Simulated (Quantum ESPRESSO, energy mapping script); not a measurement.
# MnPd: J from the energies of magnetic orders

Wanted: the magnetic order of MnPd, its couplings and an estimate of its ordering temperature, by PBE, QE, GBRV.

Calculated with Quantum ESPRESSO 7.5; PBE; plane waves, collinear spin, no spin–orbit coupling.

**Measured values to reproduce.**

For MnPd, L1_0 (CuAu-I type) (bulk crystal), “Crystal and magnetic structure of antiferromagnetic Mn2PtPd” (2020, arxiv:2003.11569) quotes earlier work: ordering temperature (Neel temperature) 780 K [literature value quoted for comparison; sample details not given].

Most raw output is cut from this account.

### 1. Starting point

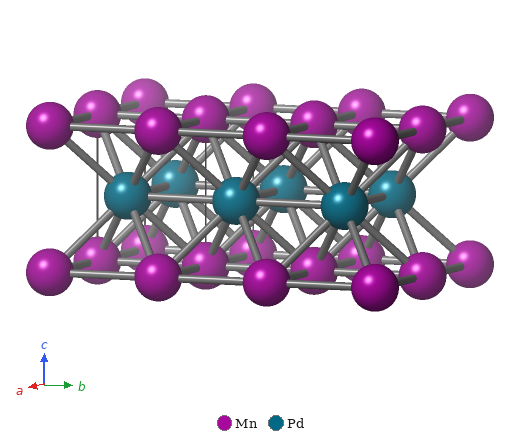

Start, viewed slightly off an axis; manganese purple, palladium blue. 2×3×1 cells are drawn. Some periodic images of atoms are drawn too.

Coordinates:

```cif
data_structure
_symmetry_space_group_name_H-M 'P 1'
_symmetry_Int_Tables_number 1
_cell_length_a 2.8770
_cell_length_b 2.8770
_cell_length_c 3.5850
_cell_angle_alpha 90.000
_cell_angle_beta 90.000
_cell_angle_gamma 90.000
_cell_volume 29.67
loop_
_atom_site_label
_atom_site_type_symbol
_atom_site_fract_x
_atom_site_fract_y
_atom_site_fract_z
_atom_site_occupancy
Mn1 Mn 0.00000 0.00000 0.00000 1
Pd2 Pd 0.50000 0.50000 0.50000 1
```

No correction acts on the open shell here, which makes this the cheap baseline. These runs use Quantum ESPRESSO.

### 2. Order 1: parallel, cell A of 4 atoms

Each cell gets its own parallel run on the same mesh, so that most of the mesh error cancels in the differences.

The potential files are GBRV's for PBE; pw.x takes the functional from them.

Contents of pw.in:

```
&control
  calculation = 'scf'
  prefix = 'pw'
  outdir = './tmp/'
  pseudo_dir = './pseudo/'
  verbosity = 'low'
/
&system
  ibrav = 0
  nat = 4
  ntyp = 2
  ecutwfc = 45
  ecutrho = 360
  nbnd = 52
  occupations = 'smearing'
  smearing = 'fd'
  degauss = 0.00734986
  nspin = 2
  starting_magnetization(1) = 0.2333
/
&electrons
  conv_thr = 1.0e-08
  electron_maxstep = 120
  mixing_beta = 0.3
  mixing_mode = 'plain'
/
ATOMIC_SPECIES
  Mn 54.9380 Mn.upf
  Pd 106.4200 Pd.upf
CELL_PARAMETERS angstrom
  2.87700000 2.87700000 0.00000000
  2.87700000 -2.87700000 0.00000000
  -2.87700000 0.00000000 -3.58500000
ATOMIC_POSITIONS crystal
  Mn 0.00000000 0.00000000 0.00000000
  Mn 0.50000000 0.50000000 0.00000000
  Pd 0.25000000 0.75000000 0.50000000
  Pd 0.75000000 0.25000000 0.50000000
K_POINTS automatic
  9 9 9 0 0 0
```

The run is started by

```bash
> OMP_NUM_THREADS=1 mpirun -n 8 pw.x -nk 8 -in pw.in > pw.out
```

The job ended after 54 s (8 MPI ranks of Arm Neoverse V1, shared host; peak memory 1 GiB).

Spin moment in the sphere by atom:

| atom | spin moment in the sphere (μB) |
| --- | --- |
| Mn1 | 3.89 |
| Mn2 | 3.89 |
| Pd3 | 0.35 |
| Pd4 | 0.35 |

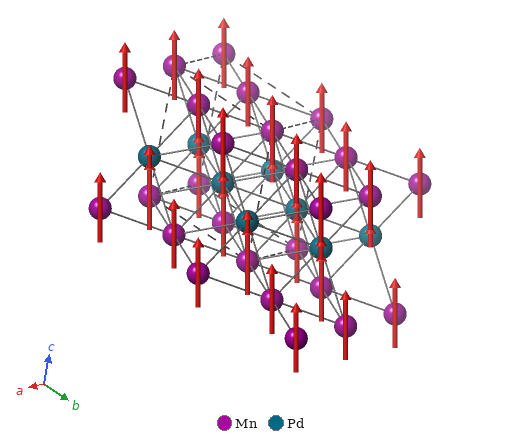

Spin moment in the sphere as arrows, the longest 3.89 μB. Up and down stand for the sign. Arrows give size and sign along the axis of quantisation, drawn up and down the page. Each arrow also spans its atom, so small moments look longer than they are. 2×2×1 cells are drawn. Some periodic images of atoms are drawn too.

The run ends ferromagnetic.

### 3. Order 2: compensated +−, cell A of 4 atoms

This order reverses 4 of the 4 neighbours at 2.88 Å, 2 of the 2 neighbours at 3.58 Å and 0 of the 4 neighbours at 4.07 Å, counted for an average magnetic atom.

Edit pw.in of step 2 so:

```diff
@@ -10,6 +10,6 @@
   nat = 4
-  ntyp = 2
+  ntyp = 3
   ecutwfc = 45
   ecutrho = 360
-  nbnd = 52
+  nbnd = 49
   occupations = 'smearing'
@@ -19,2 +19,3 @@
   starting_magnetization(1) = 0.2333
+  starting_magnetization(2) = -0.2333
 /
@@ -27,3 +28,4 @@
 ATOMIC_SPECIES
-  Mn 54.9380 Mn.upf
+  Mn1 54.9380 Mn.upf
+  Mn2 54.9380 Mn.upf
   Pd 106.4200 Pd.upf
@@ -34,4 +36,4 @@
 ATOMIC_POSITIONS crystal
-  Mn 0.00000000 0.00000000 0.00000000
-  Mn 0.50000000 0.50000000 0.00000000
+  Mn1 0.00000000 0.00000000 0.00000000
+  Mn2 0.50000000 0.50000000 0.00000000
   Pd 0.25000000 0.75000000 0.50000000
```

Wall time 50 s (8 MPI ranks); peak memory 1 GiB.

Spin moment in the sphere by atom:

| atom | spin moment in the sphere (μB) |
| --- | --- |
| Mn1 | 3.84 |
| Mn2 | -3.84 |
| Pd3 | 0.00 |
| Pd4 | 0.00 |

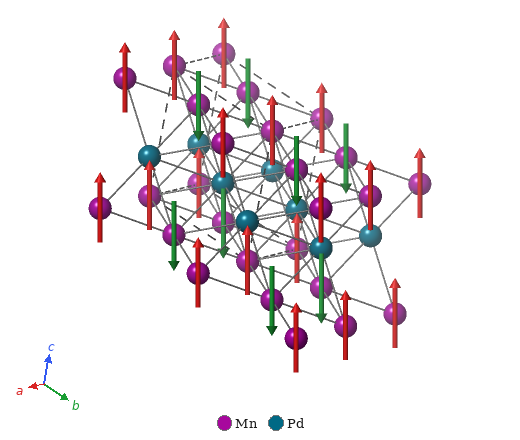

Spin moment in the sphere as arrows, the longest 3.84 μB. Up and down stand for the sign. Arrows give size and sign along the axis of quantisation, drawn up and down the page. The two directions have two colours. 2×2×1 cells are drawn. Some periodic images of atoms are drawn too.

The run ends antiferromagnetic, 176.38 meV a magnetic atom below the parallel order of its cell (energies taken at zero occupation width, not the printed F).

### 4. Run 3 (parallel; cell B, 4 atoms)

A new cell needs its own zero of energy.

This run holds the same structure in another cell (a 4.069 → 2.877 Å, b 4.069 → 2.877 Å, c 4.597 → 7.170 Å, α 116.3 → 90.0°, β 116.3 → 90.0°).

Contents of pw.in:

```
&control
  calculation = 'scf'
  prefix = 'pw'
  outdir = './tmp/'
  pseudo_dir = './pseudo/'
  verbosity = 'low'
/
&system
  ibrav = 0
  nat = 4
  ntyp = 2
  ecutwfc = 45
  ecutrho = 360
  nbnd = 52
  occupations = 'smearing'
  smearing = 'fd'
  degauss = 0.00734986
  nspin = 2
  starting_magnetization(1) = 0.2333
/
&electrons
  conv_thr = 1.0e-08
  electron_maxstep = 120
  mixing_beta = 0.3
  mixing_mode = 'plain'
/
ATOMIC_SPECIES
  Mn 54.9380 Mn.upf
  Pd 106.4200 Pd.upf
CELL_PARAMETERS angstrom
  2.87700000 0.00000000 0.00000000
  0.00000000 2.87700000 0.00000000
  0.00000000 0.00000000 7.17000000
ATOMIC_POSITIONS crystal
  Mn 0.00000000 0.00000000 0.00000000
  Mn 0.00000000 0.00000000 0.50000000
  Pd 0.50000000 0.50000000 0.25000000
  Pd 0.50000000 0.50000000 0.75000000
K_POINTS automatic
  11 11 5 0 0 0
```

Elapsed: 36 s, on 8 MPI ranks; peak memory 0.94 GiB.

The run ends ferromagnetic. For each magnetic atom its energy differs from the parallel run of the first cell by 1.69 meV, an error that one common reference would have brought in.

### 5. Compensated +− start in cell B (4 atoms)

This order reverses 0 of the 4 neighbours at 2.88 Å, 2 of the 2 neighbours at 3.58 Å and 0 of the 4 neighbours at 4.07 Å, counted for an average magnetic atom.

Edit pw.in of step 4 so:

```diff
@@ -10,6 +10,6 @@
   nat = 4
-  ntyp = 2
+  ntyp = 3
   ecutwfc = 45
   ecutrho = 360
-  nbnd = 52
+  nbnd = 49
   occupations = 'smearing'
@@ -19,2 +19,3 @@
   starting_magnetization(1) = 0.2333
+  starting_magnetization(2) = -0.2333
 /
@@ -27,3 +28,4 @@
 ATOMIC_SPECIES
-  Mn 54.9380 Mn.upf
+  Mn1 54.9380 Mn.upf
+  Mn2 54.9380 Mn.upf
   Pd 106.4200 Pd.upf
@@ -34,4 +36,4 @@
 ATOMIC_POSITIONS crystal
-  Mn 0.00000000 0.00000000 0.00000000
-  Mn 0.00000000 0.00000000 0.50000000
+  Mn1 0.00000000 0.00000000 0.00000000
+  Mn2 0.00000000 0.00000000 0.50000000
   Pd 0.50000000 0.50000000 0.25000000
```

The job ended after 38 s (8 MPI ranks; peak memory 0.95 GiB).

The run ends antiferromagnetic, 19.09 meV a magnetic atom above the parallel order of its cell (energies taken at zero occupation width, not the printed F).

### 6. Parallel start in cell C (4 atoms)

This run holds the same structure in another cell (b 2.877 → 3.585 Å, c 7.170 → 5.754 Å).

Contents of pw.in:

```
&control
  calculation = 'scf'
  prefix = 'pw'
  outdir = './tmp/'
  pseudo_dir = './pseudo/'
  verbosity = 'low'
/
&system
  ibrav = 0
  nat = 4
  ntyp = 2
  ecutwfc = 45
  ecutrho = 360
  nbnd = 52
  occupations = 'smearing'
  smearing = 'fd'
  degauss = 0.00734986
  nspin = 2
  starting_magnetization(1) = 0.2333
/
&electrons
  conv_thr = 1.0e-08
  electron_maxstep = 120
  mixing_beta = 0.3
  mixing_mode = 'plain'
/
ATOMIC_SPECIES
  Mn 54.9380 Mn.upf
  Pd 106.4200 Pd.upf
CELL_PARAMETERS angstrom
  -2.87700000 0.00000000 0.00000000
  0.00000000 0.00000000 -3.58500000
  0.00000000 -5.75400000 0.00000000
ATOMIC_POSITIONS crystal
  Mn 0.00000000 0.00000000 0.50000000
  Mn 0.00000000 0.00000000 0.00000000
  Pd 0.50000000 0.50000000 0.25000000
  Pd 0.50000000 0.50000000 0.75000000
K_POINTS automatic
  11 9 6 0 0 0
```

The job ended after 65 s (8 MPI ranks; peak memory 1.1 GiB; 8.6 min of CPU time).

The run ends ferromagnetic. For each magnetic atom its energy differs from the parallel run of the first cell by 1.00 meV, an error that one common reference would have brought in.

### 7. Run 6 (compensated +−; cell C, 4 atoms)

This order reverses 2 of the 4 neighbours at 2.88 Å, 0 of the 2 neighbours at 3.58 Å and 4 of the 4 neighbours at 4.07 Å, counted for an average magnetic atom.

Edit pw.in of step 6 so:

```diff
@@ -10,6 +10,6 @@
   nat = 4
-  ntyp = 2
+  ntyp = 3
   ecutwfc = 45
   ecutrho = 360
-  nbnd = 52
+  nbnd = 49
   occupations = 'smearing'
@@ -19,2 +19,3 @@
   starting_magnetization(1) = 0.2333
+  starting_magnetization(2) = -0.2333
 /
@@ -27,3 +28,4 @@
 ATOMIC_SPECIES
-  Mn 54.9380 Mn.upf
+  Mn1 54.9380 Mn.upf
+  Mn2 54.9380 Mn.upf
   Pd 106.4200 Pd.upf
@@ -34,4 +36,4 @@
 ATOMIC_POSITIONS crystal
-  Mn 0.00000000 0.00000000 0.50000000
-  Mn 0.00000000 0.00000000 0.00000000
+  Mn1 0.00000000 0.00000000 0.50000000
+  Mn2 0.00000000 0.00000000 0.00000000
   Pd 0.50000000 0.50000000 0.25000000
```

Wall time 62 s (8 MPI ranks); peak memory 1.1 GiB.

The run ends antiferromagnetic, 126.86 meV a magnetic atom below the parallel order of its cell (energies taken at zero occupation width, not the printed F).

### 8. Parallel start in cell D (4 atoms)

The parallel order again, as the reference for this cell.

This run holds the same structure in another cell (a 2.877 → 3.585 Å, b 3.585 → 4.069 Å, c 5.754 → 4.069 Å).

Contents of pw.in:

```
&control
  calculation = 'scf'
  prefix = 'pw'
  outdir = './tmp/'
  pseudo_dir = './pseudo/'
  verbosity = 'low'
/
&system
  ibrav = 0
  nat = 4
  ntyp = 2
  ecutwfc = 45
  ecutrho = 360
  nbnd = 52
  occupations = 'smearing'
  smearing = 'fd'
  degauss = 0.00734986
  nspin = 2
  starting_magnetization(1) = 0.2333
/
&electrons
  conv_thr = 1.0e-08
  electron_maxstep = 120
  mixing_beta = 0.3
  mixing_mode = 'plain'
/
ATOMIC_SPECIES
  Mn 54.9380 Mn.upf
  Pd 106.4200 Pd.upf
CELL_PARAMETERS angstrom
  0.00000000 0.00000000 -3.58500000
  2.87700000 2.87700000 0.00000000
  2.87700000 -2.87700000 0.00000000
ATOMIC_POSITIONS crystal
  Mn 0.00000000 0.00000000 0.00000000
  Mn 0.00000000 0.50000000 0.50000000
  Pd 0.50000000 0.50000000 0.00000000
  Pd 0.50000000 0.00000000 0.50000000
K_POINTS automatic
  9 8 8 0 0 0
```

Wall time 43 s (8 MPI ranks); peak memory 0.98 GiB.

The run ends ferromagnetic. For each magnetic atom its energy differs from the parallel run of the first cell by -0.38 meV, an error that one common reference would have brought in.

### 9. Run 8 (compensated +−; cell D, 4 atoms)

This order reverses 4 of the 4 neighbours at 2.88 Å, 0 of the 2 neighbours at 3.58 Å and 0 of the 4 neighbours at 4.07 Å, counted for an average magnetic atom.

Edit pw.in of step 8 so:

```diff
@@ -10,6 +10,6 @@
   nat = 4
-  ntyp = 2
+  ntyp = 3
   ecutwfc = 45
   ecutrho = 360
-  nbnd = 52
+  nbnd = 49
   occupations = 'smearing'
@@ -19,2 +19,3 @@
   starting_magnetization(1) = 0.2333
+  starting_magnetization(2) = -0.2333
 /
@@ -27,3 +28,4 @@
 ATOMIC_SPECIES
-  Mn 54.9380 Mn.upf
+  Mn1 54.9380 Mn.upf
+  Mn2 54.9380 Mn.upf
   Pd 106.4200 Pd.upf
@@ -34,4 +36,4 @@
 ATOMIC_POSITIONS crystal
-  Mn 0.00000000 0.00000000 0.00000000
-  Mn 0.00000000 0.50000000 0.50000000
+  Mn1 0.00000000 0.00000000 0.00000000
+  Mn2 0.00000000 0.50000000 0.50000000
   Pd 0.50000000 0.50000000 0.00000000
```

It took 44 s on 8 MPI ranks; peak memory 0.99 GiB; 5.9 min of CPU time.

The run ends antiferromagnetic, 271.36 meV a magnetic atom below the parallel order of its cell (energies taken at zero occupation width, not the printed F).

### 10. Parallel start in cell E (4 atoms)

This run holds the same structure in another cell (a 3.585 → 2.877 Å, b 4.069 → 4.597 Å, c 4.069 → 4.597 Å, α 90.0 → 102.5°).

Contents of pw.in:

```
&control
  calculation = 'scf'
  prefix = 'pw'
  outdir = './tmp/'
  pseudo_dir = './pseudo/'
  verbosity = 'low'
/
&system
  ibrav = 0
  nat = 4
  ntyp = 2
  ecutwfc = 45
  ecutrho = 360
  nbnd = 52
  occupations = 'smearing'
  smearing = 'fd'
  degauss = 0.00734986
  nspin = 2
  starting_magnetization(1) = 0.2333
/
&electrons
  conv_thr = 1.0e-08
  electron_maxstep = 120
  mixing_beta = 0.3
  mixing_mode = 'plain'
/
ATOMIC_SPECIES
  Mn 54.9380 Mn.upf
  Pd 106.4200 Pd.upf
CELL_PARAMETERS angstrom
  -2.87700000 0.00000000 0.00000000
  0.00000000 2.87700000 3.58500000
  0.00000000 2.87700000 -3.58500000
ATOMIC_POSITIONS crystal
  Mn 0.00000000 0.00000000 0.00000000
  Mn 0.00000000 0.50000000 0.50000000
  Pd 0.50000000 0.50000000 0.00000000
  Pd 0.50000000 0.00000000 0.50000000
K_POINTS automatic
  11 8 8 0 0 0
```

Run time: 72 s. Hardware: 8 MPI ranks; peak memory 1.1 GiB; 9.6 min of CPU time.

The run ends ferromagnetic. For each magnetic atom its energy differs from the parallel run of the first cell by -0.29 meV, an error that one common reference would have brought in.

### 11. Run 10 (compensated +−; cell E, 4 atoms)

This order reverses 2 of the 4 neighbours at 2.88 Å, 2 of the 2 neighbours at 3.58 Å and 4 of the 4 neighbours at 4.07 Å, counted for an average magnetic atom.

Edit pw.in of step 10 so:

```diff
@@ -10,6 +10,6 @@
   nat = 4
-  ntyp = 2
+  ntyp = 3
   ecutwfc = 45
   ecutrho = 360
-  nbnd = 52
+  nbnd = 49
   occupations = 'smearing'
@@ -19,2 +19,3 @@
   starting_magnetization(1) = 0.2333
+  starting_magnetization(2) = -0.2333
 /
@@ -27,3 +28,4 @@
 ATOMIC_SPECIES
-  Mn 54.9380 Mn.upf
+  Mn1 54.9380 Mn.upf
+  Mn2 54.9380 Mn.upf
   Pd 106.4200 Pd.upf
@@ -34,4 +36,4 @@
 ATOMIC_POSITIONS crystal
-  Mn 0.00000000 0.00000000 0.00000000
-  Mn 0.00000000 0.50000000 0.50000000
+  Mn1 0.00000000 0.00000000 0.00000000
+  Mn2 0.00000000 0.50000000 0.50000000
   Pd 0.50000000 0.50000000 0.00000000
```

Wall time 71 s (8 MPI ranks); peak memory 1.1 GiB; 9.5 min of CPU time.

The run ends antiferromagnetic, 9.56 meV a magnetic atom below the parallel order of its cell (energies taken at zero occupation width, not the printed F).

### 12. Mapping onto a Heisenberg model

Each energy difference is a sum of couplings weighted by the pairs that the order reverses. A few near shells are fitted to the differences by least squares. Energies are those extrapolated to zero occupation width, not the free energies F.

Energies from the parallel order of the same cell:

| order | atoms | energy (meV a magnetic atom) | moments (μB) | moments kept as typed | opposed neighbours at 2.88, 3.58, 4.07 Å |
| --- | --- | --- | --- | --- | --- |
| parallel in cell A | 4 | 0.00 | 3.89 | yes | 0, 0, 0 |
| compensated +− in cell A | 4 | -176.38 | 3.84 | yes | 4, 2, 0 |
| parallel in cell B | 4 | 0.00 | 3.91 | yes | 0, 0, 0 |
| compensated +− in cell B | 4 | 19.09 | 3.90 | yes | 0, 2, 0 |
| parallel in cell C | 4 | 0.00 | 3.90 | yes | 0, 0, 0 |
| compensated +− in cell C | 4 | -126.86 | 3.85 | yes | 2, 0, 4 |
| parallel in cell D | 4 | 0.00 | 3.90 | yes | 0, 0, 0 |
| compensated +− in cell D | 4 | -271.36 | 3.85 | yes | 4, 0, 0 |
| parallel in cell E | 4 | 0.00 | 3.90 | yes | 0, 0, 0 |
| compensated +− in cell E | 4 | -9.56 | 3.87 | yes | 2, 2, 4 |

Couplings from the energies, with E = −Σ J e·e over ordered pairs:

| pair | distance (Å) | neighbours | J (meV) |
| --- | --- | --- | --- |
| Mn–Mn | 2.88 | 4 | -29.9 |
| Mn–Mn | 3.58 | 2 | 18.4 |
| Mn–Mn | 4.07 | 4 | 4.53 |
| Mn–Mn | 4.60 | 8 | -2.71 |

These orders cannot tell some unfitted shells from fitted ones: the value at 2.88 Å holds J(2.88) + 2 J(6.43), the value at 3.58 Å holds J(3.58) + 4 J(6.78) and the value at 4.60 Å holds J(4.60) + 2 J(7.36); other unfitted shells add to the values wholly or in part.

Adding the shell at 5.42 Å gives -29, 22, 4.9, -2.4 and -1.9 meV and a mean-field temperature of 1421 K, an exact solve that tests nothing.

In mean field these couplings order at 1516 K, at q = (0.50, 0.50, 0.00) in fractions of the conventional cell's reciprocal vectors, and give a Curie–Weiss temperature of -668 K.

### 13. Ordering temperature by Monte Carlo

Mean field ignores fluctuations and overstates the ordering temperature, so the model is also sampled. The heat capacity peaks where order sets in.

Classical unit spins with these couplings on 8×8×8 copies of a cell that holds the lowest order (1024 spins), heat-bath sweeps, cooled from random directions, 883 sweeps to settle and 2649 measured at each temperature, averaged over 8 runs.

| T (K) | order along the lowest pattern | net moment | heat capacity (k_B a spin) |
| --- | --- | --- | --- |
| 182 | 0.95 | 0.01 | 1.06 |
| 311 | 0.90 | 0.01 | 1.09 |
| 505 | 0.84 | 0.01 | 1.19 |
| 634 | 0.78 | 0.01 | 1.29 |
| 763 | 0.72 | 0.02 | 1.35 |
| 957 | 0.59 | 0.02 | 1.77 |
| 1086 | 0.46 | 0.02 | 2.14 |
| 1216 | 0.21 | 0.02 | 1.51 |
| 1345 | 0.11 | 0.02 | 0.63 |
| 1539 | 0.07 | 0.02 | 0.36 |
| 1668 | 0.06 | 0.02 | 0.26 |

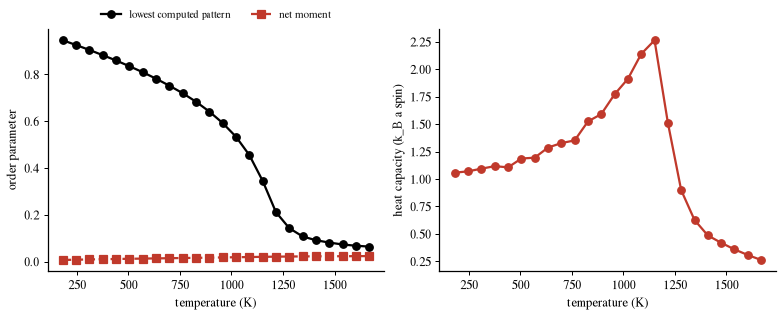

Order parameter and heat capacity against temperature.

The smoothed heat capacity peaks at 1101 K.

### 14. Results

```yaml
lowest_order_tried: compensated +− in cell D
largest_fitted_value_a_combination_of_shells_mn_mn_at_2p88_a: -29.9 meV
ordering_temperature_mean_field: 1516 K
heat_capacity_peak_monte_carlo: 1101 K
```

**Reading.** Of the orders tried, MnPd prefers the order “compensated +− in cell D” under PBE, QE, GBRV, with 4 of 4 neighbours at 2.88 Å, 0 of 2 neighbours at 3.58 Å and 0 of 4 neighbours at 4.07 Å opposed, and the heat capacity of the fitted model peaks near 1101 K (Monte Carlo, classical spins). The largest fitted value is -30 meV, at 2.88 Å. It is a combination of shells that these orders cannot split, so neither its size nor its sign can be laid on that pair alone. The orders also reverse pairs at 5.42 Å, which are not fitted, so the fitted values hold their part too. No fitted order reverses the pairs at 5.75 Å, so their coupling is unknown and is set to zero in the model. With 5 differences for 4 couplings the fit misses by 22 meV at most, which is not small: farther shells, terms beyond the Heisenberg form or the mesh can cause that. In the fitted orders moments change by up to 1.4 % against the parallel run of the same cell, so their size stays put. Every order is gapless on its mesh at this level. In a metal exchange reaches farther, and a short model of fixed moments is less apt. Monte Carlo puts the peak at 0.73 of the mean-field temperature, since mean field leaves out fluctuations. In tests on simple cubic and body-centred models such peaks lay 5 to 6 % under the bulk value.

Calculation against experiment:

```
                             quantity  measured  PBE, QE, GBRV, Monte Carlo
ordering temperature (spin model) (K)       780              1101 (+41.1 %)
```

Measured values from arxiv:2003.11569 (2020).

How well it matches: The ordering temperature is off by +41.1 %: a clear miss. No cell relaxation is part of this session.

[Logs and program files are shortened in this print: banners, set-up blocks, solver, clock and traceback lines can be left out without a mark of their own.]

[Logs are printed without paths, hosts, clocks, repeated set-up lines and the standing remarks that a program may print on its own settings, such as how far it seeks lower states.]

[Hosts, paths, dates, database ids (printed as entryN), source tags and the programs' standing remarks are cut or masked in the printed files.]

[Where a cell is said to come from a database of computed structures, the database is the Materials Project.]
